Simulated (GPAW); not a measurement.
Two runs for the O K edge of atom 3 in BaO (P6_3/mmc). Run A: GPAW, LDA, full core hole (charged cell), 12-atom cell with 6.6 Å between holes, 4×4×3 k points, dipole transitions, Gaussian full width 0.9 eV up to 4 eV, rising linearly to 3.5 eV at 25 eV. Run B differs in one choice.

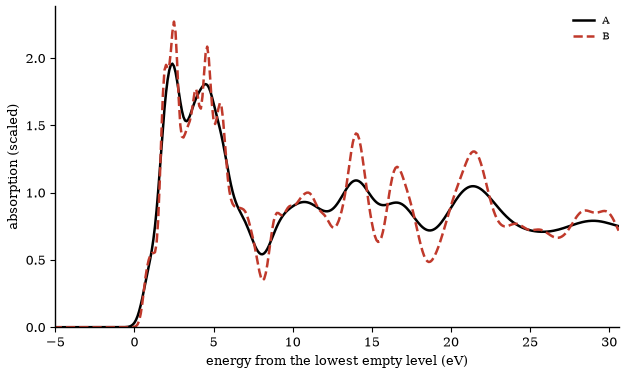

Energy from the lowest empty level; intensity scaled to a mean of 1 over the first 20 eV.

Q: What was changed?
a) the k mesh of the spectrum
b) the volume of the cell
c) the k mesh of the field
d) the broadening

(d): run B changes the broadening from Gaussian full width 0.9 eV up to 4 eV, rising linearly to 3.5 eV at 25 eV to Gaussian full width 0.5 eV up to 4 eV, rising linearly to 1.5 eV at 25 eV. Against the first run the r.m.s. difference is 14 %. The highest intensity below 16 eV goes from 2.4 eV (1.96) to 2.5 eV (2.27). Other settings could leave a like mark; this is the one that was changed.

Measured cost of the runs behind these results (GPAW, LDA, BaO, cutoff 500 eV), all on 4 MPI ranks of Arm Neoverse V2, shared host:

| run | atoms | k-mesh | spectrum's k-mesh | empty bands | core hole | runs | wall time |
| --- | --- | --- | --- | --- | --- | --- | --- |
| SCF | 4 | 8×8×4 | – | – | – | 1 | 17 s |
| core-level spectrum | 12 | 3×3×3 | 4×4×3 | 153 | FCH | 2 | 5.3 to 5.4 min each |

[Hosts, paths, dates, database ids (printed as entryN), source tags and the programs' standing remarks are cut or masked in the printed files.]

[Lists of maxima count a maximum above −3 eV only where it reaches 4 % of the highest in the window and stands out from its surroundings by 2 % of it (1.5 % where it reaches 55 %); shoulders and weaker maxima are passed over, and of the rest the first, up to two pre-edge ones and the few strongest are named.]
